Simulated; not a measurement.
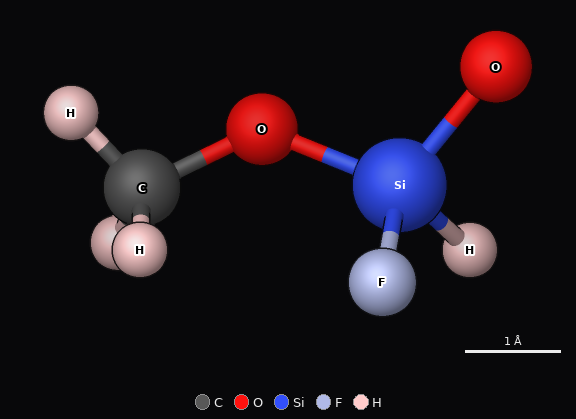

*The structure as given in the input (ball-and-stick view, seen at a tilt).*

**Run report: CH$_{4}$FO$_{2}$Si, molecular dynamics (part 1 of 2)**

- system: CH$_{4}$FO$_{2}$Si, multiplicity 2
- method: ROKS PBE/def2-SVP

The geometry comes from this level: PBE0-D4/def2-TZVP.

## Output
```
Functional definition: PBE
  name "PBE"
  cite "Perdew, Burke & Ernzerhof, Phys. Rev. Lett. 77, 3865 (1996) doi:10.1103/PhysRevLett.77.3865"
  parent pbe
  parameter kappa = 0.804
  parameter beta = 0.06672455060314922
  exchange = pbe_x(kappa = kappa, mu = beta*pi^2/3)
  correlation = pbe_c(beta = beta)
1020 factors; their error is unknown
mean field evaluation 1: about -15760.5005 eV, gradient 6.9e1 eV
mean field evaluation 2: about -15716.8376 eV, gradient 1.5e2 eV
mean field evaluation 4: about -15768.2220 eV, gradient 3.3e1 eV
mean field evaluation 8: about -15769.4772 eV, gradient 1.6e1 eV
mean field evaluation 16: about -15770.5600 eV, gradient 2.6e-2 eV
mean field evaluation 32: about -15769.3705 eV, gradient 1.4e1 eV
mean field evaluation 64: about -15739.5180 eV, gradient 5.9e1 eV
mean field -15770.50028512 eV, -579.5551958493 hartree, gradient 1.5e-5 eV, S^2 0.750000; 9 other end points of the search recorded, 0 dependent functions left out
the calculation of the forces begins
reference -15770.50031629 eV, -579.5551969948 hartree; 25, 24 occupied and 69, 70 virtual orbitals, 1020 factors
md step     0: t =     0.00 fs  T =  1000.0 K  F+E_penalty+E_count = -15770.50028512 eV  E_kin = 0.904820 eV  conserved = -15769.59546513 eV  (228 SCF iters)
these checks for a lower state are left out or cut short: starts, cluster_reference, orbital_swaps, neighbouring_geometries, increment
1020 factors; their error is unknown
mean field -15770.33698863 eV, -579.5491948136 hartree, gradient 3.3e-6 eV, S^2 0.750000; 0 other end points of the search recorded, 0 dependent functions left out
the calculation of the forces begins
reference -15770.33701979 eV, -579.5491959588 hartree; 25, 24 occupied and 69, 70 virtual orbitals, 1020 factors
md step     1: t =     2.00 fs  T =   857.2 K  F+E_penalty+E_count = -15770.33698863 eV  E_kin = 0.775638 eV  conserved = -15769.56136136 eV  (51 SCF iters)
[... from here on the SCF iterations and repeated set-up lines of each step are left out, up to the last step ...]
md step     2: t =     4.00 fs  T =   680.0 K  F+E_penalty+E_count = -15770.17661457 eV  E_kin = 0.615306 eV  conserved = -15769.56140740 eV  (50 SCF iters)
md step     3: t =     6.00 fs  T =   576.9 K  F+E_penalty+E_count = -15770.09069941 eV  E_kin = 0.521987 eV  conserved = -15769.56902500 eV  (50 SCF iters)
md step     4: t =     8.00 fs  T =   497.0 K  F+E_penalty+E_count = -15769.99459707 eV  E_kin = 0.449705 eV  conserved = -15769.54554923 eV  (39 SCF iters)
md step     5: t =    10.00 fs  T =   591.1 K  F+E_penalty+E_count = -15770.12024343 eV  E_kin = 0.534879 eV  conserved = -15769.58656891 eV  (40 SCF iters)
md step     6: t =    12.00 fs  T =   594.3 K  F+E_penalty+E_count = -15770.09230629 eV  E_kin = 0.537772 eV  conserved = -15769.55651260 eV  (43 SCF iters)
md step     7: t =    14.00 fs  T =   653.4 K  F+E_penalty+E_count = -15770.15329971 eV  E_kin = 0.591232 eV  conserved = -15769.56504473 eV  (45 SCF iters)
md step     8: t =    16.00 fs  T =   770.1 K  F+E_penalty+E_count = -15770.27277514 eV  E_kin = 0.696800 eV  conserved = -15769.58027139 eV  (50 SCF iters)
md step     9: t =    18.00 fs  T =   736.9 K  F+E_penalty+E_count = -15770.22401195 eV  E_kin = 0.666800 eV  conserved = -15769.56304026 eV  (51 SCF iters)
md step    10: t =    20.00 fs  T =   723.7 K  F+E_penalty+E_count = -15770.22523772 eV  E_kin = 0.654825 eV  conserved = -15769.57786937 eV  (43 SCF iters)
md step    11: t =    22.00 fs  T =   655.1 K  F+E_penalty+E_count = -15770.14620932 eV  E_kin = 0.592734 eV  conserved = -15769.56261471 eV  (57 SCF iters)
md step    12: t =    24.00 fs  T =   624.5 K  F+E_penalty+E_count = -15770.12184193 eV  E_kin = 0.565068 eV  conserved = -15769.56764173 eV  (47 SCF iters)
md step    13: t =    26.00 fs  T =   636.8 K  F+E_penalty+E_count = -15770.14162535 eV  E_kin = 0.576228 eV  conserved = -15769.57814693 eV  (59 SCF iters)
md step    14: t =    28.00 fs  T =   539.7 K  F+E_penalty+E_count = -15770.02865143 eV  E_kin = 0.488364 eV  conserved = -15769.55495755 eV  (71 SCF iters)
md step    15: t =    30.00 fs  T =   610.3 K  F+E_penalty+E_count = -15770.10554420 eV  E_kin = 0.552251 eV  conserved = -15769.57004088 eV  (85 SCF iters)
md step    16: t =    32.00 fs  T =   675.8 K  F+E_penalty+E_count = -15770.16830602 eV  E_kin = 0.611489 eV  conserved = -15769.57608287 eV  (63 SCF iters)
md step    17: t =    34.00 fs  T =   664.9 K  F+E_penalty+E_count = -15770.14218423 eV  E_kin = 0.601636 eV  conserved = -15769.56261549 eV  (63 SCF iters)
md step    18: t =    36.00 fs  T =   709.7 K  F+E_penalty+E_count = -15770.19250865 eV  E_kin = 0.642167 eV  conserved = -15769.57546413 eV  (47 SCF iters)
md step    19: t =    38.00 fs  T =   658.3 K  F+E_penalty+E_count = -15770.12612714 eV  E_kin = 0.595684 eV  conserved = -15769.55877524 eV  (49 SCF iters)
md step    20: t =    40.00 fs  T =   727.7 K  F+E_penalty+E_count = -15770.19207062 eV  E_kin = 0.658437 eV  conserved = -15769.56540804 eV  (53 SCF iters)
md step    21: t =    42.00 fs  T =   790.5 K  F+E_penalty+E_count = -15770.26095592 eV  E_kin = 0.715245 eV  conserved = -15769.58143279 eV  (49 SCF iters)
md step    22: t =    44.00 fs  T =   774.6 K  F+E_penalty+E_count = -15770.20088570 eV  E_kin = 0.700885 eV  conserved = -15769.53994713 eV  (51 SCF iters)
md step    23: t =    46.00 fs  T =   954.1 K  F+E_penalty+E_count = -15770.40455601 eV  E_kin = 0.863280 eV  conserved = -15769.58605441 eV  (52 SCF iters)
md step    24: t =    48.00 fs  T =   936.6 K  F+E_penalty+E_count = -15770.36952913 eV  E_kin = 0.847470 eV  conserved = -15769.57221196 eV  (53 SCF iters)
md step    25: t =    50.00 fs  T =   851.4 K  F+E_penalty+E_count = -15770.26554307 eV  E_kin = 0.770383 eV  conserved = -15769.55048349 eV  (53 SCF iters)
md step    26: t =    52.00 fs  T =   873.9 K  F+E_penalty+E_count = -15770.31505532 eV  E_kin = 0.790720 eV  conserved = -15769.58477791 eV  (49 SCF iters)
md step    27: t =    54.00 fs  T =   769.3 K  F+E_penalty+E_count = -15770.17350303 eV  E_kin = 0.696059 eV  conserved = -15769.54288896 eV  (48 SCF iters)
md step    28: t =    56.00 fs  T =   819.6 K  F+E_penalty+E_count = -15770.25255513 eV  E_kin = 0.741626 eV  conserved = -15769.58138082 eV  (46 SCF iters)
md step    29: t =    58.00 fs  T =   811.4 K  F+E_penalty+E_count = -15770.22092365 eV  E_kin = 0.734132 eV  conserved = -15769.56254093 eV  (47 SCF iters)
these checks for a lower state are left out or cut short: starts, cluster_reference, orbital_swaps, neighbouring_geometries, increment
1020 factors; their error is unknown
mean field evaluation 512: about -15770.2377 eV, gradient 1.5e-5 eV
mean field -15770.23766129 eV, -579.5455446013 hartree, gradient 7.9e-6 eV, S^2 0.750000; 0 other end points of the search recorded, 0 dependent functions left out
the calculation of the forces begins
reference -15770.23769337 eV, -579.5455457804 hartree; 25, 24 occupied and 69, 70 virtual orbitals, 1020 factors
1020 factors; their error is unknown
mean field evaluation 544: about -15763.3097 eV, gradient 4.2e1 eV
mean field evaluation 576: about -15770.2982 eV, gradient 9.5e-3 eV
mean field -15770.23766129 eV, -579.5455446013 hartree, gradient 8.0e-6 eV, S^2 0.750000; 8 other end points of the search recorded, 0 dependent functions left out
the calculation of the forces begins
reference -15770.23769337 eV, -579.5455457804 hartree; 25, 24 occupied and 69, 70 virtual orbitals, 1020 factors
md step    30: t =    60.00 fs  T =   848.5 K  F+E_penalty+E_count = -15770.23766129 eV  E_kin = 0.767752 eV  conserved = -15769.55121416 eV  (205 SCF iters)
```

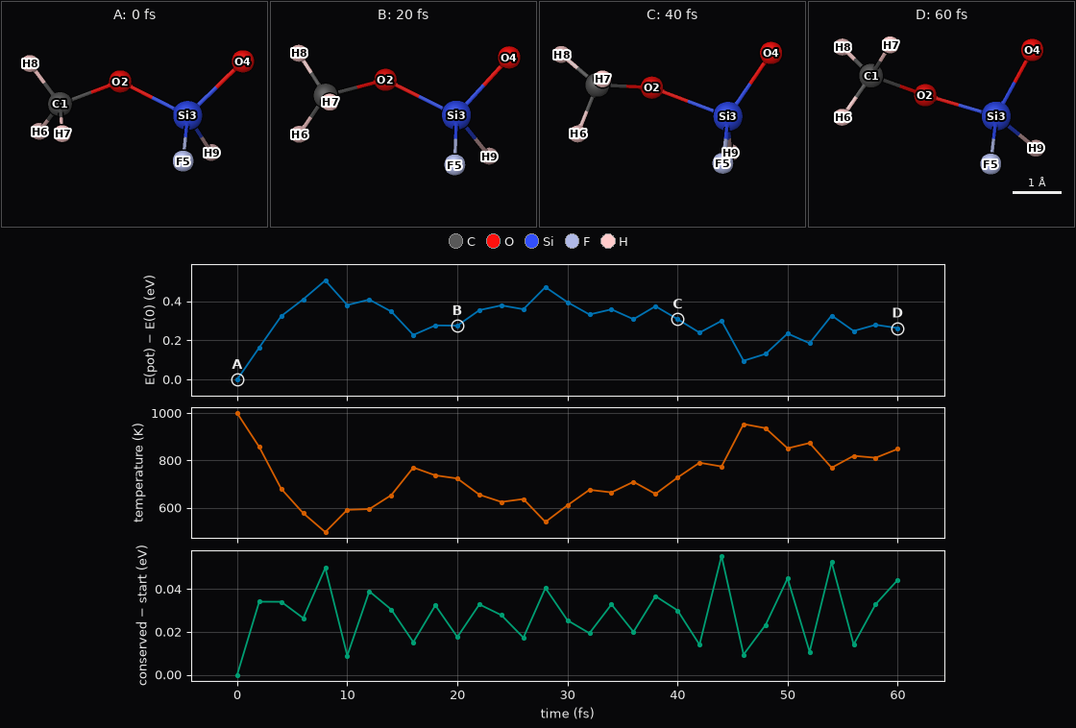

*Frames of the molecular dynamics (ball-and-stick, seen at a tilt) above the curves, on which the letters mark them.*

The trajectory kept here has 31 frames over 60 fs. The temperature starts at 1000 K, ranges from 497 to 1000 K and averages 780 K over the second half. The potential energy ends 0.263 eV above its first value. The conserved quantity stays within 0.056 eV. After an unweighted best fit of the last frame on the first, the root-mean-square displacement is 0.72 Å.

```
Total energy: -15770.23769337 eV, -579.5455457804 hartree
Atom 0 at    -0.018396     1.013299     1.049547 Å, force    -2.210536    -0.571827    -2.016095 eV/Å
Atom 1 at     0.305385    -0.269328     0.447039 Å, force     1.329001     1.667726     2.099250 eV/Å
Atom 2 at    -0.277215    -1.181821    -0.722912 Å, force    -2.337318     0.758334    -2.361499 eV/Å
Atom 3 at    -1.706423    -1.776937    -0.114143 Å, force    -0.146707    -0.086425     0.350812 eV/Å
Atom 4 at    -0.623718    -0.103845    -1.953755 Å, force     0.295769    -0.673449     0.440823 eV/Å
Atom 5 at     0.450425     1.886668     0.494136 Å, force    -0.397233    -0.763111     0.155206 eV/Å
Atom 6 at    -1.198914     1.102645     1.070880 Å, force     1.969149     0.198502    -0.018857 eV/Å
Atom 7 at     0.350133     0.991812     2.047612 Å, force     0.503775     0.003543     1.459363 eV/Å
Atom 8 at     0.440907    -2.267742    -1.339838 Å, force     0.994098    -0.533293    -0.109003 eV/Å
Dipole moment:     0.359083     0.290736     0.305242 e Å
```

## Trajectory as extended XYZ (Å, eV, eV/Å), 31 frames, from step=0 to step=30
```
9
Properties=species:S:1:pos:R:3:forces:R:3 step=0 time_fs=0.0 energy=-15770.50029 temperature=1000.0
C     0.4190    1.0933    0.7924   -0.1917  -0.4293   0.0129
O    -0.0548   -0.2347    0.6799    0.2682   0.5528   1.1648
Si   -0.3556   -1.0735   -0.6627   -0.0142  -1.1253  -0.0458
O    -1.5510   -2.1711   -0.3645   -0.3907  -0.5247   0.1074
F    -0.7352   -0.0476   -1.8167   -0.2934   1.0826  -1.1724
H     1.5121    1.1031    0.8143    0.6223   0.0748   0.0143
H     0.0717    1.7165   -0.0355   -0.1563   0.3813  -0.4457
H     0.0445    1.5073    1.7291   -0.1706   0.2972   0.5128
H     0.7379   -1.9397   -1.1534    0.3262  -0.3094  -0.1483
9
Properties=species:S:1:pos:R:3:forces:R:3 step=1 time_fs=2.0 energy=-15770.33699 temperature=857.2
C     0.3976    1.0905    0.7990    0.6858  -0.1674   2.5184
O    -0.0377   -0.2389    0.6800    0.1489   0.3377   1.3829
Si   -0.3447   -1.0551   -0.6622   -0.3255  -3.0994  -0.2883
O    -1.5709   -2.1730   -0.3587    0.3605   0.1686  -0.0012
F    -0.7321   -0.0635   -1.8241   -0.4295   1.5938  -1.4839
H     1.5131    1.0971    0.7625   -0.0836   0.2482   0.2009
H     0.0414    1.6776   -0.0097   -0.6881   1.1989  -1.1977
H     0.0426    1.5262    1.8261    0.5013  -0.5630  -1.5094
H     0.7034   -1.9936   -1.2718   -0.1698   0.2826   0.3782
9
Properties=species:S:1:pos:R:3:forces:R:3 step=2 time_fs=4.0 energy=-15770.17662 temperature=680.0
C     0.3785    1.0872    0.8136    1.0173   0.9852   1.2055
O    -0.0202   -0.2423    0.6835    0.0144   0.0618   1.4793
Si   -0.3342   -1.0410   -0.6621   -0.7225  -4.4244  -0.5505
O    -1.5898   -2.1745   -0.3528    0.9335   0.6964  -0.0765
F    -0.7298   -0.0763   -1.8346   -0.5077   1.9006  -1.5951
H     1.5110    1.1006    0.7184   -0.6228   0.3882   0.3513
H    -0.0153    1.6846   -0.0298   -0.1852   0.4040   0.1550
H     0.0599    1.5234    1.8652    0.4578  -0.6942  -1.7867
H     0.6624   -2.0367   -1.3758   -0.3847   0.6825   0.8177
9
Properties=species:S:1:pos:R:3:forces:R:3 step=3 time_fs=6.0 energy=-15770.09070 temperature=576.9
C     0.3626    1.0871    0.8322    1.0194   1.3857  -1.4787
O    -0.0027   -0.2456    0.6906   -0.1198  -0.2679   1.3417
Si   -0.3247   -1.0330   -0.6627   -1.2075  -4.8453  -0.6635
O    -1.6066   -2.1744   -0.3472    1.2950   1.0350  -0.1121
F    -0.7286   -0.0852   -1.8483   -0.5115   1.9740  -1.4593
H     1.4850    1.1189    0.6877   -0.4751   0.4593   0.3718
H    -0.0791    1.7071   -0.0439    0.3586  -0.3566   1.2927
H     0.0948    1.4941    1.8360   -0.0846  -0.1392  -0.3192
H     0.6067   -2.0537   -1.4486   -0.2746   0.7551   1.0267
9
Properties=species:S:1:pos:R:3:forces:R:3 step=4 time_fs=8.0 energy=-15769.99460 temperature=497.0
C     0.3500    1.0914    0.8460    0.9440   0.5966  -3.8888
O     0.0146   -0.2495    0.7009   -0.1926  -0.5545   0.9589
Si   -0.3169   -1.0316   -0.6643   -1.7719  -4.4153  -0.5621
O    -1.6202   -2.1717   -0.3418    1.4683   1.2083  -0.1139
F    -0.7284   -0.0900   -1.8650   -0.4395   1.8437  -1.0960
H     1.4408    1.1549    0.6713    0.2748   0.4587   0.2255
H    -0.1291    1.7159   -0.0086    0.3896  -0.4261   1.2678
H     0.1264    1.4595    1.7946   -0.7824   0.8066   2.2607
H     0.5405   -2.0418   -1.4820    0.1096   0.4821   0.9479
9
Properties=species:S:1:pos:R:3:forces:R:3 step=5 time_fs=10.0 energy=-15770.12024 temperature=591.1
C     0.3404    1.0977    0.8473    0.4914   0.4052  -1.1800
O     0.0314   -0.2548    0.7135   -0.1610  -0.6649   0.3977
Si   -0.3115   -1.0363   -0.6666   -2.4468  -3.2865  -0.2270
O    -1.6303   -2.1661   -0.3367    1.4978   1.2532  -0.0932
F    -0.7291   -0.0912   -1.8839   -0.3024   1.5526  -0.5757
H     1.4071    1.2084    0.6635    0.8678   0.3860   0.0573
H    -0.1643    1.7085    0.0753   -0.2529   0.2305   0.0963
H     0.1280    1.4557    1.8397   -0.4220   0.2665   0.9884
H     0.4784   -2.0114   -1.4791    0.7282  -0.1426   0.5361
9
Properties=species:S:1:pos:R:3:forces:R:3 step=6 time_fs=12.0 energy=-15770.09231 temperature=594.3
C     0.3324    1.1052    0.8448    1.0547   0.1686   2.3858
O     0.0478   -0.2616    0.7271   -0.0600  -0.4769  -0.1817
Si   -0.3095   -1.0455   -0.6692   -3.0322  -1.8425   0.1651
O    -1.6368   -2.1575   -0.3319    1.4280   1.1994  -0.0669
F    -0.7305   -0.0892   -1.9040   -0.1170   1.1328   0.0114
H     1.4066    1.2768    0.6579    0.3042   0.1639   0.0538
H    -0.2091    1.7098    0.1629   -1.0731   0.9922  -1.1354
H     0.1135    1.4621    1.9227    0.1566  -0.4902  -1.2167
H     0.4442   -1.9864   -1.4557    1.3388  -0.8472  -0.0153
9
Properties=species:S:1:pos:R:3:forces:R:3 step=7 time_fs=14.0 energy=-15770.15330 temperature=653.4
C     0.3278    1.1133    0.8500    0.6487   0.9379   2.1692
O     0.0641   -0.2697    0.7402    0.0370  -0.1387  -0.6720
Si   -0.3116   -1.0573   -0.6716   -2.9426  -0.8889   0.0776
O    -1.6398   -2.1460   -0.3271    1.2900   1.0633  -0.0512
F    -0.7320   -0.0848   -1.9240    0.0928   0.6225   0.5821
H     1.4178    1.3515    0.6543   -0.5848  -0.1610   0.0600
H    -0.2951    1.7492    0.2072   -0.2446   0.0696  -0.3908
H     0.1050    1.4498    1.9592    0.3530  -0.6024  -1.6679
H     0.4613   -1.9939   -1.4328    1.3505  -0.9022  -0.1071
9
Properties=species:S:1:pos:R:3:forces:R:3 step=8 time_fs=16.0 energy=-15770.27277 temperature=770.1
C     0.3253    1.1245    0.8622   -0.3851   1.2556   0.3164
O     0.0804   -0.2780    0.7518    0.0817   0.1810  -1.0850
Si   -0.3178   -1.0703   -0.6739   -2.0161  -0.6223  -0.4850
O    -1.6397   -2.1320   -0.3225    1.0801   0.8450  -0.0433
F    -0.7334   -0.0792   -1.9430    0.2932   0.1006   1.0670
H     1.4066    1.4201    0.6531   -0.8034  -0.3764  -0.0393
H    -0.3906    1.7912    0.2365    0.9217  -0.9651   0.4357
H     0.1100    1.4143    1.9318    0.1969  -0.2205  -0.4921
H     0.5301   -2.0359   -1.4141    0.6311  -0.1979   0.3257
9
Properties=species:S:1:pos:R:3:forces:R:3 step=9 time_fs=18.0 energy=-15770.22401 temperature=736.9
C     0.3215    1.1396    0.8754   -1.0161   0.2533  -1.9463
O     0.0970   -0.2860    0.7607    0.0652   0.4264  -1.4392
Si   -0.3267   -1.0841   -0.6769   -0.8305  -0.3801  -0.8970
O    -1.6370   -2.1158   -0.3180    0.7675   0.5438  -0.0191
F    -0.7342   -0.0734   -1.9597    0.4542  -0.3497   1.4316
H     1.3646    1.4743    0.6503   -0.2235  -0.3416  -0.2352
H    -0.4508    1.7964    0.2825    1.2054  -1.0945   0.4618
H     0.1225    1.3704    1.8855   -0.2233   0.4326   1.9746
H     0.6231   -2.0856   -1.3828   -0.1991   0.5099   0.6688
9
Properties=species:S:1:pos:R:3:forces:R:3 step=10 time_fs=20.0 energy=-15770.22524 temperature=723.7
C     0.3145    1.1557    0.8824   -1.3506  -0.9973  -0.6334
O     0.1138   -0.2929    0.7662    0.0041   0.6352  -1.7025
Si   -0.3368   -1.0985   -0.6811    0.2255   0.1285  -1.0005
O    -1.6325   -2.0984   -0.3136    0.3283   0.1750   0.0502
F    -0.7340   -0.0683   -1.9736    0.5657  -0.6932   1.6795
H     1.3140    1.5155    0.6385    0.6413  -0.1349  -0.4142
H    -0.4650    1.7596    0.3462    0.3712  -0.3646  -0.2031
H     0.1265    1.3430    1.9148   -0.0479   0.4013   1.5342
H     0.7086   -2.1158   -1.3259   -0.7375   0.8500   0.6899
```

Run time: the run behind this (9 atoms in its input) needed 36 s of wall time on 4 threads of Intel Xeon Platinum 8488C. The command was `dft run in.yaml --threads 4 --pin off --events-out ev --progress --plain --max-ram 10444MiB`. The host was shared, and the program was a development build.
